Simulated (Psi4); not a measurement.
**C3H3NO (isoxazole): M06-L/def2-SVP**

Aim: the energy change on altering one bond length of C3H3NO (isoxazole) at M06-L/def2-SVP, from 2 runs. 

Program for the calculation: Psi4 1.11.

**The experiment to reproduce.**

NIST CCCBDB quotes, for the gas: dipole moment 2.9 D.

How close the calculation comes is told below.

## 1. The molecule

C3H3NO: 8 atoms, total charge 0, spin state singlet. As SMILES, `c1cnoc1`. The shape is that of a PBE0-D4/def2-TZVP optimisation.

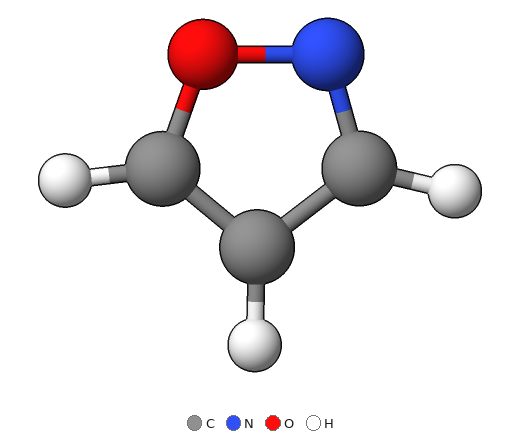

Viewed from a chosen angle; carbon grey, nitrogen blue, oxygen red, hydrogen white.

## 2. A single-point energy at M06-L/def2-SVP

File job.dat:

```
memory 2.2 GB

molecule m {
  C     -0.84765555     0.61212009     1.04035092
  C      1.75818229     0.00801244     1.06848895
  N      2.49398495    -1.00476738    -1.05034757
  O      0.38134673    -1.10057649    -2.55190506
  C     -1.57508672    -0.13929171    -1.29075853
  H     -1.97797633     1.45869849     2.50422727
  H      3.12273463     0.27750628     2.56277098
  H     -3.35552999    -0.11172061    -2.28282695
  units bohr
  symmetry c1
  no_reorient
  no_com
}

set {
  reference rks
  puream true
  e_convergence 1e-09
  d_convergence 1e-08
  scf_type pk
  dft_radial_points 99
  dft_spherical_points 590
}

result = energy("m06-l/def2-SVP")
```

Started as:

```console
$ psi4 -i job.dat -o job.out -n 1
```

job.out, shortened:

```text
[...]
  Running in c1 symmetry.
[...]
  Nuclear repulsion =  163.234937957522419
[...]
  Multiplicity = 1
[...]
  Nalpha       = 18
  Nbeta        = 18
[...]
    Number of basis functions: 85
[...]
   @RKS iter   1:  -245.58098584062532    3.40658e-02   7.58977e-03 DIIS/ADIIS
[...]
   @RKS iter  13:  -245.81958712817149   -7.67386e-13   1.93636e-09 DIIS
[...]
    Orbital Energies [Eh]
    ---------------------
    Doubly Occupied:
       1A    -19.066729     2A    -14.228218     3A    -10.132212
       4A    -10.099386     5A    -10.077861     6A     -1.123230
       7A     -0.833218     8A     -0.763214     9A     -0.597944
      10A     -0.560559    11A     -0.511939    12A     -0.449653
      13A     -0.425306    14A     -0.389974    15A     -0.362143
      16A     -0.286966    17A     -0.272868    18A     -0.255094
[...]
  @RKS Final Energy:  -245.81958712817149
   => Energetics <=
    Nuclear Repulsion Energy =            163.2349379575224191
    One-Electron Energy =                -655.8381844354347550
    Two-Electron Energy =                 279.5977024663710608
    DFT Exchange-Correlation Energy =     -32.8140431166302449
    Empirical Dispersion Energy =           0.0000000000000000
    VV10 Nonlocal Energy =                  0.0000000000000000
    Total Energy =                       -245.8195871281714915
[...]
 Multipole Moments:
 ------------------------------------------------------------------------------------
     Multipole            Electronic (a.u.)      Nuclear  (a.u.)        Total (a.u.)
 ------------------------------------------------------------------------------------
 L = 1.  Multiply by 2.5417464519 to convert [e a0] to [Debye]
 Dipole X            :        -15.1369976           14.3105369           -0.8264607
 Dipole Y            :         11.7732769          -11.3284545            0.4448224
 Dipole Z            :         20.7055648          -20.0750141            0.6305507
 Magnitude           :                                                    1.1307070
[...]
```

Wall time 56 s (1 thread of Intel Xeon Platinum 8259CL at 2.50GHz (Skylake/Cascade Lake), shared host); peak memory 1.5 GiB.

## 3. The distorted shape: energy and gradient at M06-L/def2-SVP

File c3h3no.xyz:

```xyz
8
C3H3NO
C     -1.026220     0.209834    -0.082049
C      0.352730    -0.109846    -0.067159
N      0.742100    -0.645786    -1.188399
O     -0.375860    -0.696486    -1.982989
C     -1.411160    -0.187796    -1.315619
H     -1.624360     0.657824     0.692601
H      1.652480     0.146850     1.356160
H     -2.353330    -0.173206    -1.840599
```

File run.py:

```python
import psi4

psi4.set_memory('2200 MB')
psi4.set_num_threads(1)
psi4.core.set_output_file('output.dat', False)

with open('c3h3no.xyz') as f:
    atoms = ''.join(f.readlines()[2:])
molecule = psi4.geometry('0 1\n' + atoms + 'symmetry c1')

psi4.set_options({
    'puream': True,
    'e_convergence': 1e-09,
    'd_convergence': 1e-08,
    'scf_type': 'pk',
    'dft_radial_points': 99,
    'dft_spherical_points': 590,
})

e, wfn = psi4.gradient('m06-l/def2-SVP', return_wfn=True)
psi4.oeprop(wfn, 'MULLIKEN_CHARGES', 'DIPOLE', 'LOWDIN_CHARGES')
print('gradient / Eh bohr^-1')
print(e.np.round(6))
print(f'energy = {wfn.energy():.10f} Eh')
```

Started as:

```console
$ python run.py
```

output.dat, shortened:

```text
[...]
  Running in c1 symmetry.
[...]
  Nuclear repulsion =  160.535845562174643
[...]
  Multiplicity = 1
[...]
  Nalpha       = 18
  Nbeta        = 18
[...]
    Number of basis functions: 85
[...]
   @RKS iter   1:  -245.33022762665064    1.00665e-01   8.50255e-03 ADIIS/DIIS
[...]
   @RKS iter  14:  -245.68434217438454   -1.44951e-11   6.23251e-09 DIIS
[...]
  @RKS Final Energy:  -245.68434217438454
   => Energetics <=
    Nuclear Repulsion Energy =            160.5358455621746430
    One-Electron Energy =                -650.2219060657110958
    Two-Electron Energy =                 276.6275070913440572
    DFT Exchange-Correlation Energy =     -32.6257887621921512
    Empirical Dispersion Energy =           0.0000000000000000
    VV10 Nonlocal Energy =                  0.0000000000000000
    Total Energy =                       -245.6843421743845397
[...]
  -Total Gradient:
     Atom            X                  Y                   Z
    ------   -----------------  -----------------  -----------------
       1       -0.003605933544    -0.005640795659    -0.016401461666
       2       -0.042037972868    -0.004722030831    -0.036994705869
       3       -0.020450045888     0.000125671213    -0.011874914692
       4        0.001005299763     0.002026450575     0.005709856754
       5        0.001985982008     0.000277210380     0.001900323341
       6        0.003747534875    -0.002665270898    -0.004497162672
       7        0.054066853333     0.010750536569     0.059391851002
       8        0.005279170271    -0.000136183513     0.002800167939
[...]
 Multipole Moments:
 ------------------------------------------------------------------------------------
     Multipole            Electronic (a.u.)      Nuclear  (a.u.)        Total (a.u.)
 ------------------------------------------------------------------------------------
 L = 1.  Multiply by 2.5417464519 to convert [e a0] to [Debye]
 Dipole X            :          0.3117935           -1.2468047           -0.9350112
 Dipole Y            :         -1.0064527            1.4304845            0.4240319
 Dipole Z            :         -2.3557200            2.8690527            0.5133327
 Magnitude           :                                                    1.1478499
[...]
```

On the terminal:

```text
gradient / Eh bohr^-1
[[-0.003606 -0.005641 -0.016401]
 [-0.042038 -0.004722 -0.036995]
 [-0.02045   0.000126 -0.011875]
 [ 0.001005  0.002026  0.00571 ]
 [ 0.001986  0.000277  0.0019  ]
 [ 0.003748 -0.002665 -0.004497]
 [ 0.054067  0.010751  0.059392]
 [ 0.005279 -0.000136  0.0028  ]]
energy = -245.6843421744 Eh
```

It took 68 s on 1 thread of Intel Xeon Platinum 8259CL at 2.50GHz (Skylake/Cascade Lake), shared host; peak memory 1.5 GiB.

## 4. Outcome

Level: M06-L/def2-SVP.

```
                                                         quantity          value
                                        first shape: total energy  -245.81959 Eh
                                       first shape: dipole moment         2.87 D
                                         first shape: HOMO energy       -6.94 eV
                                         first shape: LUMO energy       -1.27 eV
                                       first shape: HOMO–LUMO gap        5.68 eV
                                    distorted shape: total energy  -245.68434 Eh
                                   distorted shape: dipole moment         2.92 D
                                     distorted shape: HOMO energy       -7.11 eV
                                     distorted shape: LUMO energy       -3.39 eV
                                   distorted shape: HOMO–LUMO gap        3.72 eV
                        distorted shape: largest force on an atom     4.167 eV/Å
energy change with the C2–H7 bond stretched from 1.080 to 1.944 Å       3.680 eV
```

In words: One bond (distorted shape) is far stretched, which a spin-restricted single reference describes badly; a broken-symmetry solution may lie lower. With the C2–H7 bond stretched from 1.080 to 1.944 Å the energy rises by 3.68 eV (85 kcal/mol). The first shape isn't relaxed at this level, so the change isn't measured from a minimum. A restricted reference can't describe the breaking bond well at this length. Experiment gives 2.90 D for the dipole moment (NIST CCCBDB), so the computed value is 0.03 D (0.9 %) too low. Mulliken charges (distorted shape) run from -0.22 on O4 to +0.20 on C5.
